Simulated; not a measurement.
## Run report: Al3F4 (charge −1), single-point calculation

The run: single-point calculation of Al3F4, charge −1. Method and program: RHF-CCSD(T), frozen core/def2-SVPD.

The geometry comes from this level: PBE0-D4/def2-SVPD.

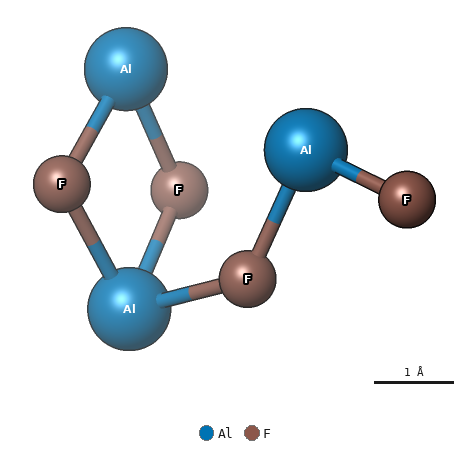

Fig. 1: The input geometry (ball-and-stick view, seen at a tilt). Sticks mark near contacts. Bond lengths as drawn: Al–F 1.73 to 1.96 Å.

The input:
```yaml
crystal:
  periodic: [false, false, false]
  atoms:
    - {symbol: Al, position_ang: [-0.189721, 1.028326, 1.845950]}
    - {symbol: Al, position_ang: [1.226835, 1.140509, -0.846643]}
    - {symbol: Al, position_ang: [-0.988564, -1.355272, 0.023588]}
    - {symbol: F, position_ang: [-0.337555, 1.827465, 0.112150]}
    - {symbol: F, position_ang: [-1.355976, -2.686930, -1.013433]}
    - {symbol: F, position_ang: [1.454314, 0.528636, 1.002699]}
    - {symbol: F, position_ang: [0.190647, -0.482734, -1.124302]}
basis:
  gaussian: {orbitals: def2-SVPD, initial_orbitals: start.molden}
total_charge: -1
correlation: {method: ccsd_t}
scf: {omitted_lower_state_checks: [starts]}
output: {orbitals: {seedname: orbitals}}
```

Command:
```bash
dft run in.yaml --threads 4 --pin off --events-out ev --progress --plain --max-ram 4787MiB
```

Output:
```
Functional definition: HF
  name "HF"
  cite "Fock, Z. Phys. 61, 126 (1930) doi:10.1007/BF01340294"
  parent pbe
  exchange = exact_x
  correlation = 0
these checks for a lower state are left out or cut short: starts
1520 factors; integrals over basis functions are off by at most 2.1e-4 eV
mean field evaluation 1: about -30566.2180 eV, gradient 2.6e1 eV
mean field evaluation 2: about -30567.4629 eV, gradient 1.2e0 eV
mean field evaluation 4: about -30567.4845 eV, gradient 8.2e-2 eV
mean field evaluation 8: about -30567.4846 eV, gradient 2.1e-6 eV
mean field evaluation 16: about -30551.0308 eV, gradient 2.0e1 eV
mean field -30567.48456522 eV, -1123.3343383866 hartree, gradient 2.1e-6 eV, S^2 0.000000; 0 other end points of the search recorded, 0 dependent functions left out
19 core orbitals not correlated: weight in the atoms' cores, before any rotation towards them, 1.000 or more for the frozen orbitals, at most 0.000 for the correlated occupied ones
reference -30567.48456522 eV, -1123.3343383866 hartree; 19, 19 occupied and 126, 126 virtual orbitals, 1520 factors
second order -26.65907634 eV of doubles, -0.00000000 eV of singles
cycle   1  -26.50749076 eV  change    1.5e-1 eV  update   1.6e-1
cycle   2  -27.28540312 eV  change   -7.8e-1 eV  update   5.5e-2
cycle   3  -27.49689644 eV  change   -2.1e-1 eV  update   3.0e-2
cycle   4  -27.48089726 eV  change    1.6e-2 eV  update   6.8e-3
cycle   5  -27.47514631 eV  change    5.8e-3 eV  update   3.2e-3
cycle   6  -27.47754832 eV  change   -2.4e-3 eV  update   1.3e-3
cycle   7  -27.47751240 eV  change    3.6e-5 eV  update   5.5e-4
cycle   8  -27.47711599 eV  change    4.0e-4 eV  update   2.5e-4
cycle   9  -27.47722600 eV  change   -1.1e-4 eV  update   9.7e-5
cycle  10  -27.47734092 eV  change   -1.1e-4 eV  update   3.7e-5
cycle  11  -27.47731444 eV  change    2.6e-5 eV  update   1.6e-5
```

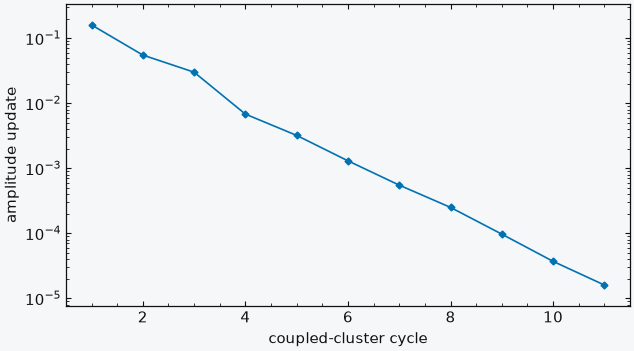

Fig. 2: Convergence of the coupled-cluster equations: amplitude update against the coupled-cluster cycle. The residual falls at every step.

```
perturbative correction -0.72880790 eV, -0.0267831965 hartree
Total energy: -30595.69068756 eV, -1124.3708942638 hartree
Checks for a lower state left out: starts
```

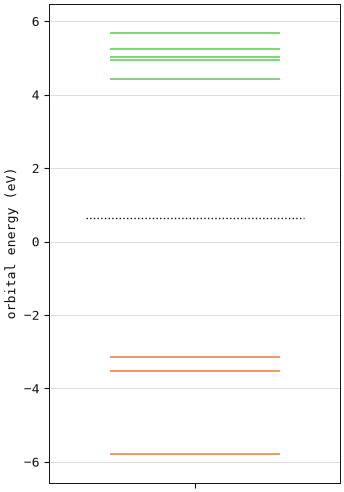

Fig. 3: Orbital energies near the frontier; the dotted line parts filled from empty levels, and levels within 0.02 eV of each other stand side by side. Highest filled −3.14 eV, lowest empty 4.44 eV, 7.58 eV apart.

Results in brief:

| quantity | value |
| --- | --- |
| outcome | converged |
| total energy | −30595.6907 eV |
| mean-field energy | −30567.4846 eV |
| CCSD correlation | −27.4773 eV |
| (T) correction | −0.7288 eV |
| T1 diagnostic | 0.018 |
| SCF solution under orbital rotations | stable |
| HOMO | −3.14 eV |
| LUMO | 4.44 eV |
| hardware | 4 threads of Arm Neoverse N1, 23 GiB of memory available, shared host |
| wall time | 64 s (CPU time 4.2 min) |
| peak memory | 1.5 GiB |
